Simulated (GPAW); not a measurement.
# Angle-resolved view of bilayer T-SnBr2, part 3 of 4

Aim: the bands that angle-resolved photoemission would see on bilayer T-SnBr2, and the vacuum level. Spin–orbit coupling is left out of the bands unless a step names it.

GPAW 26.7.0; DFT, PBEsol, PAW datasets of GPAW, plane waves, scalar-relativistic.

So far, gap on the k-mesh (eV): step 2 (the crystal that the slab is cut from) 1.82.

## 4. Bands by layer

This is the main run. States are solved along the surface zone's path and weighed by where they lie along the normal, since photoemission sees the top layers.

File run.py:

```python
import json
import numpy as np
from ase import Atoms
from ase.parallel import paropen
from gpaw import GPAW, PW, FermiDirac, Mixer, MixerDif, setup_paths

setup_paths.insert(0, '.')
atoms = Atoms(['Br', 'Sn', 'Br', 'Br', 'Sn', 'Br'],
              cell=[[4.32981, 0.0, 0.0], [-2.164905, 3.749725, 0.0], [0.0, 0.0, 24.905507]],
              scaled_positions=[[0.333333, 0.666667, 0.69721], [-0.0, 0.0, 0.631755], [0.666667, 0.333333, 0.566118], [0.333333, 0.666667, 0.433882], [0.0, -0.0, 0.368245], [0.666667, 0.333333, 0.30279]],
              pbc=(True, True, True))
params = dict(mode=PW(420),
              xc='PBEsol',
              kpts={'size': (6, 6, 1), 'gamma': True},
              occupations=FermiDirac(0.02),
              nbands=-13,
              maxiter=200,
              txt='gs.txt',
              mixer=Mixer(0.05, 8, 80))
atoms.calc = calc = GPAW(**params)
atoms.get_potential_energy()
ef = calc.get_fermi_level()
nk, ns = len(calc.get_ibz_k_points()), calc.get_number_of_spins()
out = dict(free=atoms.get_potential_energy(force_consistent=True), ef=ef, nel=calc.get_number_of_electrons(), cell=atoms.cell[:], frac=atoms.get_scaled_positions(wrap=False),
           eig=[[calc.get_eigenvalues(k, s) for k in range(nk)] for s in range(ns)], forces=atoms.get_forces(apply_constraint=False))
out['v'] = calc.get_electrostatic_potential().mean(axis=(0, 1))
out['site_potential'] = calc.get_atomic_electrostatic_potentials()
dos = calc.dos(shift_fermi_level=False)
e = ef + np.arange(-30, 12, 0.05)
out['e'], out['dos'] = e - ef, dos.raw_dos(e, width=0.12)
kpts = [[0.333333, 0.333333, 0.0], [0.316667, 0.316667, 0.0], [0.3, 0.3, 0.0], [0.283333, 0.283333, 0.0], ..., [0.35, 0.3, 0.0]]  # list cut here
bands = calc.fixed_density(kpts=kpts, symmetry='off', txt='bands.txt', convergence={'bands': -3})
out['band_e'] = [[bands.get_eigenvalues(k, s) for k in range(len(kpts))] for s in range(ns)]
bands.write('bands.gpw', mode='all')
with paropen('out.json', 'w') as f:
    json.dump(out, f, default=lambda a: a.tolist())
```

Launch:

```console
gpaw-setup -f PBEsol Br > setup.log
gpaw-setup -f PBEsol Sn > setup.log
OMP_NUM_THREADS=1 mpirun -n 4 gpaw python run.py > run.log
```

Numbers of over 12 decimals in the logs are rounded to 6 here.

Log:

```text
__  _  _
 | _ |_)|_||  |
 |__||  | ||/\| - 26.7.0

units:  Angstrom and eV
cores:  4
OpenMP: True

Versions:

Paths:

Git-hashes:

OMP_NUM_THREADS: 1

Environment variables:
  GPAW_CPUPY:          False
  GPAW_DEBUG:          False
  GPAW_MPI_BACKEND:    cgpaw
  GPAW_MPI_OPTIONS:    None
  GPAW_NO_C_EXTENSION: False
  GPAW_NO_GPU_MPI:     False
  GPAW_TRACE:          False
  GPAW_USE_GPUS:       False

Input parameters:
  mode=PW(ecut=420.0),
  kpts=MonkhorstPack(size=(6, 6, 1), gamma=True),
  maxiter=200,
  mixer=Pulay(name='pulay', nmaxold=8, beta=0.05, weight=80, sigma=0.015, g_ss=None),
  nbands=-13,
  occupations=Occupations(name='fermi-dirac', width=0.02, fixmagmom=False),
  xc=XC(name='PBEsol')

Diagonalizing LCAO Hamiltonian
Converting LCAO to pw mode

         Br

       Sn
             Br

         Br

       Sn

             Br

Atoms  # Å, Bohr magnetons
|   | symbol |         x |        y |         z |    initial magnetic moments |
|---|--------|-----------|----------|-----------|-----------------------------|
| 0 |     Br | -0.000002 | 2.499818 | 17.364369 | ( 0.0000,  0.0000,  0.0000) |
| 1 |     Sn |  0.000000 | 0.000000 | 15.734179 | ( 0.0000,  0.0000,  0.0000) |
| 2 |     Br |  2.164907 | 1.249907 | 14.099456 | ( 0.0000,  0.0000,  0.0000) |
| 3 |     Br | -0.000002 | 2.499818 | 10.806051 | ( 0.0000,  0.0000,  0.0000) |
| 4 |     Sn |  0.000000 | 0.000000 |  9.171328 | ( 0.0000,  0.0000,  0.0000) |
| 5 |     Br |  2.164907 | 1.249907 |  7.541138 | ( 0.0000,  0.0000,  0.0000) |

Unit cell  # Å
| periodic |         x |        y |         z |   lengths |     angles |
|----------|-----------|----------|-----------|-----------|------------|
|      yes |  4.329810 | 0.000000 |  0.000000 |  4.329810 |  90.000000 |
|      yes | -2.164905 | 3.749725 |  0.000000 |  4.329810 |  90.000000 |
|      yes |  0.000000 | 0.000000 | 24.905507 | 24.905507 | 120.000003 |

Number of symmetries: 2
Symmetry operations  # r_c * U_cc + t_c -> r_c
|   | kind |            matrix            |
|---|------|------------------------------|
| 0 |  E   |  1, 0, 0,  0, 1, 0,  0, 0, 1 |
| 1 |  i   | -1, 0, 0,  0,-1, 0,  0, 0,-1 |

BZ-sampling:
  Number of BZ points: 36
  Number of IBZ points: 20

  Monkhorst-Pack size: [6, 6, 1]
  Monkhorst-Pack shift: [0.083333, 0.083333, 0.0]

K-points  # in reciprocal-cell coordinates
|     |                                coordinates |     weight |
|-----|--------------------------------------------|------------|
|   0 | (  0.00000000,   0.00000000,   0.00000000) | 0.02777778 |
|   1 | (  0.00000000,   0.16666667,   0.00000000) | 0.05555556 |
|   2 | (  0.00000000,   0.33333333,   0.00000000) | 0.05555556 |
|   3 | (  0.00000000,   0.50000000,   0.00000000) | 0.02777778 |
|   4 | (  0.16666667,  -0.33333333,   0.00000000) | 0.05555556 |
|   5 | (  0.16666667,  -0.16666667,   0.00000000) | 0.05555556 |
|   6 | (  0.16666667,   0.00000000,   0.00000000) | 0.05555556 |
|   7 | (  0.16666667,   0.16666667,   0.00000000) | 0.05555556 |
|   8 | (  0.16666667,   0.33333333,   0.00000000) | 0.05555556 |
|   9 | (  0.16666667,   0.50000000,   0.00000000) | 0.05555556 |
| ... |                                            |            |
|  19 | (  0.50000000,   0.50000000,   0.00000000) | 0.02777778 |

Plane wave coefficients: 7937
Cutoff: 420.0 eV

Spin-components: 1 (collinear spins)
Bands:           41
Projectors:      32
Spin-degeneracy: 2
Datatype:        complex128

  Storage: CPU
  Wave functions: 104_133_440 bytes (26_033_360 per core)
  Projectors: 66_035_840 bytes (16_508_960 per core)

Parallelization:
  kpt:    4
  domain: 1
  band:   1

Density:
  Valence electrons: 56.0
  Components: 1
  Grid points: [ 21  21 120]
  Charge: 0.0  # |e|

Potential:
  Grid points: [ 21  21 120]

species:
  Br:
    name:    Bromine
    Z:       35.0
    valence: 7
    core:    28
    charge:  0.0  # [|e|]
    compensation charges:
      type: gauss
      rc: 0.35  # [Å]
      lmax: 2
    cutoffs:
      filter: 1.98  # [Å]
      core: 2.38  # [Å]
    projectors
    | kind |    occ | energy [eV] | rcut [Å] |
    |------|--------|-------------|----------|
    |   4s |  2.000 |     -20.120 |    1.111 |
    |   4p |  5.000 |      -7.856 |    1.111 |
    |    s |        |       7.091 |    1.111 |
    |    p |        |      19.355 |    1.111 |
    |    d |        |       0.000 |    1.111 |

    Using partial waves for Br as LCAO basis

  Sn:
    name:    Tin
    Z:       50.0
    valence: 14
    core:    36
    charge:  0.0  # [|e|]
    compensation charges:
      type: gauss
      rc: 0.38  # [Å]
      lmax: 2
    cutoffs:
      filter: 2.23  # [Å]
      core: 2.35  # [Å]
    projectors
    | kind |    occ | energy [eV] | rcut [Å] |
    |------|--------|-------------|----------|
    |   5s |  2.000 |     -10.584 |    1.201 |
    |   5p |  2.000 |      -3.711 |    1.270 |
    |   4d | 10.000 |     -25.798 |    1.185 |
    |    s |        |      16.628 |    1.201 |
    |    p |        |      23.501 |    1.270 |
    |    d |        |       1.413 |    1.185 |

    Using partial waves for Sn as LCAO basis

Reference energy: -619293.232946  # eV

eigensolver:
  PPCG
  Converge bands: occupied
  niter=2

density mixing:
  Pulay-Mixer
  Linear mixing parameters: 0.05
  Old densities: 8
  Fourier metric: weight=80, sigma=0.015

occupation numbers:
  Fermi-Dirac:
    width: 0.0200  # eV

poisson solver:
  ecut: 3360.0  # eV

xc functional:
  name: PBEsol with 2 nearest neighbor stencil

Initialization done in: 1.640 s

convergence criteria:
- Maximum [total energy] change in last 3 cyles: 0.0005 eV / valence electron
- Maximum integral of absolute [dens]ity change: 0.0001 electrons / valence electron
- Maximum integral of absolute [eigenst]ate change: 4e-08 eV^2 / valence electron
maximum number of iterations: 200

SCF iterations
|iter     |     time |      energy | eigst |  dens |
|---------|----------|-------------|-------|-------|
|iter:   1|       0s |  -20.863318 | -0.12 |       |
|iter:   2|       3s |  -20.781508 | -1.84 | -1.33 |
|iter:   3|       7s |  -20.448386 | -2.19 | -1.39 |
|iter:   4|      10s |  -20.441849 | -2.30 | -1.65 |
|iter:   5|      13s |  -20.425756c| -2.67 | -1.77 |
|iter:   6|      16s |  -20.419043c| -4.41 | -2.04 |
|iter:   7|      20s |  -20.406458c| -3.74 | -2.10 |
|iter:   8|      23s |  -20.403097c| -4.09 | -2.53 |
|iter:   9|      26s |  -20.403784c| -4.44 | -2.88 |
|iter:  10|      29s |  -20.403029c| -4.53 | -2.82 |
|iter:  11|      33s |  -20.403015c| -6.18 | -3.38 |
|iter:  12|      36s |  -20.403017c| -7.42c| -4.05c|

Converged in 12 steps
SCF loop duration: 38.966 s (3.247 s/step)
Energy contributions relative to reference atoms: (reference = -619293.232946)

Energy contributions:
  Kinetic:          30.787366
  Coulomb:         -33.009930
  Zero:             -0.039342
  External:          0.000000
  Xc:              -18.141110
  Entropy:          -0.000000
  Spinorbit:         0.000000
  ----------------------------
  Free energy:     -20.403017
  Extrapolated:    -20.403017

dipole moment: (-14.756496, -25.558997, -0.000046)  # |e|*Ang

Fermi level: -0.904
Eigenvalues  # (at kpt = [0.000, 0.000, 0.000])
| band index |      eig [eV] | occ [0-2] |
|------------|---------------|-----------|
|          0 |       -22.822 |     2.000 |
|        ... |               |           |
|         20 |        -4.010 |     2.000 |
|         21 |        -3.908 |     2.000 |
|         22 |        -3.908 |     2.000 |
|         23 |        -3.861 |     2.000 |
|         24 |        -3.861 |     2.000 |
|         25 |        -3.750 |     2.000 |
|         26 |        -3.032 |     2.000 |
|         27 |        -2.598 |     2.000 |
|         28 |        -0.307 |     0.000 |
|         29 |        -0.195 |     0.000 |
|         30 |         1.281 |     0.000 |
|         31 |         1.281 |     0.000 |
|         32 |         1.339 |     0.000 |
|         33 |         1.339 |     0.000 |
|         34 |         3.629 |     0.000 |
|         35 |         3.759 |     0.000 |
|        ... |               |           |
|         40 |         6.004 |     0.000 |

Gap: 1.864 eV
Transition (v -> c):
  (s=0, k=14, n=27, [0.33, 0.33, 0.00]) -> (s=0, k=0, n=28, [0.00, 0.00, 0.00])
Direct/indirect transitions are different
Direct gap: 2.291 eV
Transition at: (s=0, k=0, n=27, [0.00, 0.00, 0.00])

Forces  # eV/Ang
|        x |        y |        z |
|----------|----------|----------|
|  0.00015 |  0.00037 | -0.00196 |  # Br   0
|  0.00019 | -0.00017 | -0.00586 |  # Sn   1
|  0.00023 | -0.00050 |  0.00248 |  # Br   2
| -0.00023 |  0.00050 | -0.00248 |  # Br   3
| -0.00019 |  0.00017 |  0.00586 |  # Sn   4
| -0.00015 | -0.00037 |  0.00196 |  # Br   5

Force computation time: 0.346  # s
```

Elapsed: 3.1 min, on 4 MPI ranks of Arm Neoverse V1, shared host.

This step gave:

- Fermi energy: -0.9036 eV
- ionisation potential, upper face: 6.275 eV
- upper vacuum level less the lowest empty level (Kohn–Sham affinity): 4.412 eV
- ionisation potential, lower face: 6.275 eV

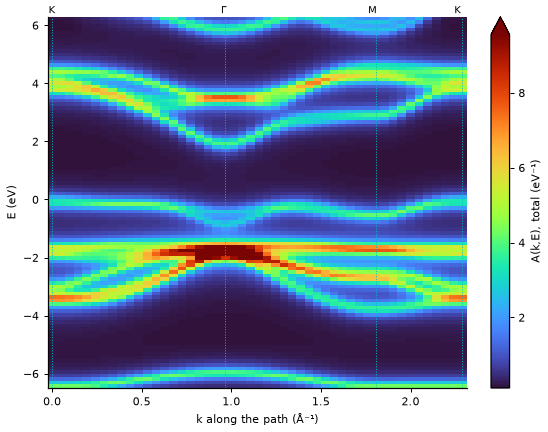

A(k,E), total over k along the path and E. Zero: valence-band maximum.

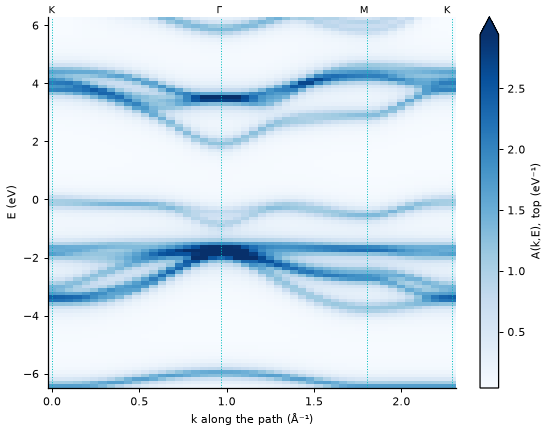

A(k,E), top over k along the path and E. Zero: valence-band maximum.

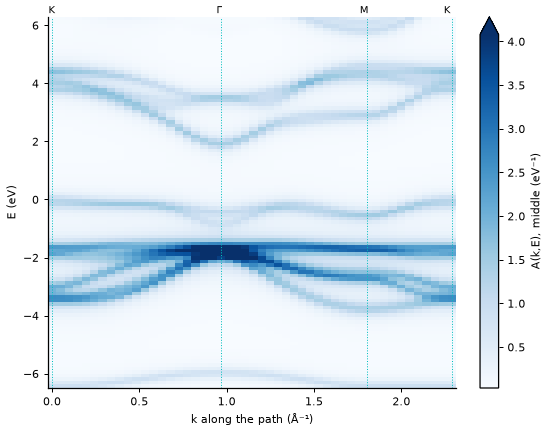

A(k,E), middle over k along the path and E. Zero: valence-band maximum.

Peaks of A(k,E) at the labelled points: for each region the eleven nearest the zero at most, each over 6 % of that point's highest, and the highest may be left out; weight and spread sum the levels within three half widths or 0.3 eV, so near peaks share levels. Peaks of the spectral function, the first 40 of 68 rows:

```
point  weight on  E (eV)  A (1/eV)  weight near the peak  rms spread of levels (eV)
    K      total   -3.39     7.535                     5                      0.155
    K      total   -3.05     4.995                     6                      0.206
    K      total   -1.87     5.597                     4                      0.127
    K      total   -1.65     5.556                     4                      0.127
    K      total   -0.09     3.329                     2                      0.085
    K      total    3.79     5.425                     4                      0.145
    K      total    4.07     5.817                     6                      0.264
    K      total    4.41     4.979                     4                      0.179
    K        top   -3.37     2.414                 1.837                      0.199
    K        top   -3.05     1.444                 1.837                      0.199
    K        top   -1.87     1.669                 1.157                      0.127
    K        top   -1.67     1.564                 1.157                      0.127
    K        top   -0.11     1.056                 0.635                      0.085
    K        top    3.79     2.042                 1.524                      0.145
    K        top    4.07     2.174                 2.143                      0.257
    K        top    4.41     1.606                 1.385                      0.178
    K     middle   -3.43     2.728                 1.889                      0.168
    K     middle   -3.03     2.114                 1.528                      0.172
    K     middle   -1.87     2.258                 1.687                      0.127
    K     middle   -1.65     2.435                 1.687                      0.127
    K     middle   -0.07     1.221                 0.731                      0.085
    K     middle    3.79     1.341                 0.952                      0.145
    K     middle    4.07     1.469                 1.715                      0.273
    K     middle    4.41     1.767                 1.231                      0.174
    Γ      total   -5.97     4.074                     2                      0.034
    Γ      total   -1.79     15.34                    10                      0.114
    Γ      total   -0.87      2.94                     2                      0.217
    Γ      total   -0.43     2.651                     2                      0.217
    Γ      total    1.93     3.855                     2                      0.056
    Γ      total    3.49     8.257                     4                      0.029
    Γ      total    5.87     3.713                     2                      0.065
    Γ        top   -5.97     1.619                 0.796                      0.034
    Γ        top   -1.79     4.377                 2.811                      0.114
    Γ        top   -0.87     1.024                 0.661                      0.216
    Γ        top   -0.43     0.787                 0.661                      0.216
    Γ        top    1.93      1.21                 0.625                      0.056
    Γ        top    3.49     3.341                 1.623                      0.029
    Γ        top    5.89     1.341                 0.728                      0.065
    Γ     middle   -5.97     0.836                 0.407                      0.034
    Γ     middle   -1.79     6.587                 4.377                      0.114
```

The planar mean, electrostatic potential oscillates, so the rows of the table below give means over windows of 2.5 Å about each position, cut where the curve ends. Its maxima inside the range that stand out by 2 % of the span (Å: eV): 8.3: -1.08, 10.1: -1.04, 12.5: 5.96, 14.8: -1.04, 16.6: -1.08. Its minima: 7.6: -7.59, 9.1: -9.78, 10.8: -7.57, 14.1: -7.57, 15.8: -9.78, 17.3: -7.59.

From the valence-band maximum. The planar mean, electrostatic potential by z; means over each step:

```
z (Å)  planar mean, electrostatic potential (eV)
  0.0                                       6.28
  2.5                                       6.28
  5.0                                       6.20
  7.5                                      -1.48
 10.0                                      -5.31
 12.5                                       3.89
 15.0                                      -5.39
 17.5                                      -1.09
 20.0                                       6.22
 22.5                                       6.28
```

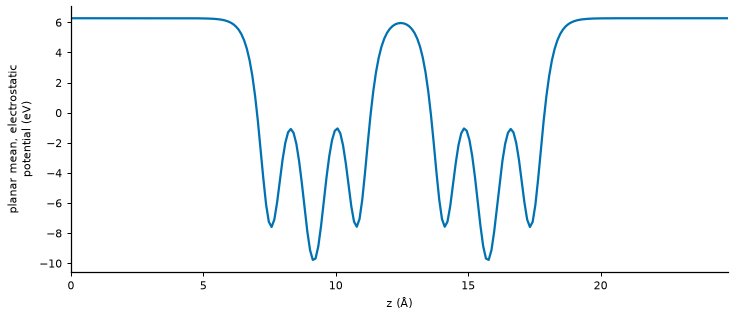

Planar mean, electrostatic potential against z.

The DOS has structure finer than the step of the table below, so its rows give means over 2 eV, whole bins alone (the curve runs from -22.0 to 6.87 eV). Peaks (eV: height): -20.6: 92.2, -13.9: 22.8, -1.6: 20.1, -0.2: 12.4, 4.1: 11.9.

DOS against E, zero at the valence-band maximum; means over each step:

```
E (eV)  DOS (states/eV/cell)
   -20                 10.00
   -18                     0
   -16                     0
   -14                  4.00
   -12                     0
   -10                     0
    -8                     0
    -6                  2.00
    -4                  2.28
    -2                  7.73
     0                  2.00
     2                 0.822
     4                  5.18
```

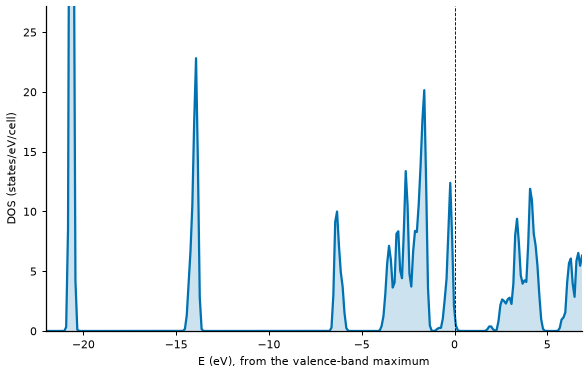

DOS against E. The peaks of deep states run off the scale.

Electrostatic potential energy averaged over the atom's compensation charge by atom:

```
atom  electrostatic potential energy averaged over the atom's compensation charge (eV)
 Br1                                                                              -117
 Sn2                                                                              -106
 Br3                                                                              -117
 Br4                                                                              -117
 Sn5                                                                              -106
 Br6                                                                              -117
```

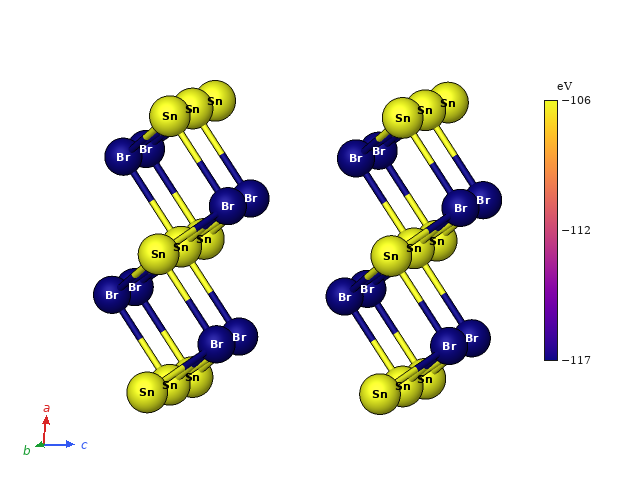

Atoms coloured by electrostatic potential energy averaged over the atom's compensation charge. 2×2×1 cells are drawn. Some periodic images of atoms are drawn too.

States with weight above 0.08 nearest the zero at K of the zone, within the window kept, -6.4 to 6.3 eV (levels that the program groups as degenerate share a row):

```
E (eV)  weight, total  weight, top  weight, middle
 -3.48           2.00         0.60            0.80
 -3.34           2.00         0.69            0.63
 -3.06           1.00         0.27            0.47
 -2.94           1.00         0.28            0.44
 -1.90           2.00         0.61            0.78
 -1.64           2.00         0.55            0.91
 -0.17           1.00         0.32            0.36
  0.00           1.00         0.31            0.37
  3.78           2.00         0.76            0.48
  4.07           2.00         0.77            0.47
```

States with weight above 0.08 nearest the zero at Γ of the zone, within the window kept, -6.4 to 6.3 eV (levels that the program groups as degenerate share a row):

```
E (eV)  weight, total  weight, top  weight, middle
 -1.99           1.00         0.24            0.52
 -1.87           2.00         0.45            1.10
 -1.84           2.00         0.70            0.60
 -1.74           2.00         0.66            0.69
 -1.69           2.00         0.41            1.19
 -1.58           1.00         0.36            0.29
 -0.86           1.00         0.37            0.26
 -0.43           1.00         0.29            0.42
  1.86           1.00         0.32            0.37
  1.98           1.00         0.31            0.38
```

States with weight above 0.08 nearest the zero at M of the zone, within the window kept, -6.4 to 6.3 eV (levels that the program groups as degenerate share a row):

```
E (eV)  weight, total  weight, top  weight, middle
 -2.76           1.00         0.29            0.43
 -2.69           1.00         0.32            0.36
 -2.65           1.00         0.28            0.45
 -2.43           1.00         0.34            0.32
 -1.75           1.00         0.28            0.45
 -1.74           1.00         0.29            0.42
 -1.69           1.00         0.32            0.37
 -1.66           1.00         0.25            0.51
 -0.58           1.00         0.32            0.36
 -0.50           1.00         0.32            0.36
```

The largest force component on a free atom is 0.006 eV/Å, so the atoms are at rest for these settings too.

(Continued in part 4 of 4.)

[Logs are printed without paths, hosts, clocks, repeated set-up lines and the standing remarks that a program may print on its own settings, such as how far it seeks lower states.]

[Hosts, paths, dates, database ids (printed as entryN), source tags and the programs' standing remarks are cut or masked in the printed files.]

[Maps of the electrostatic potential energy from the unnamed code leave out the sawtooth potential of an applied field or a dipole correction, so their vacuum need not be flat; work functions include it.]
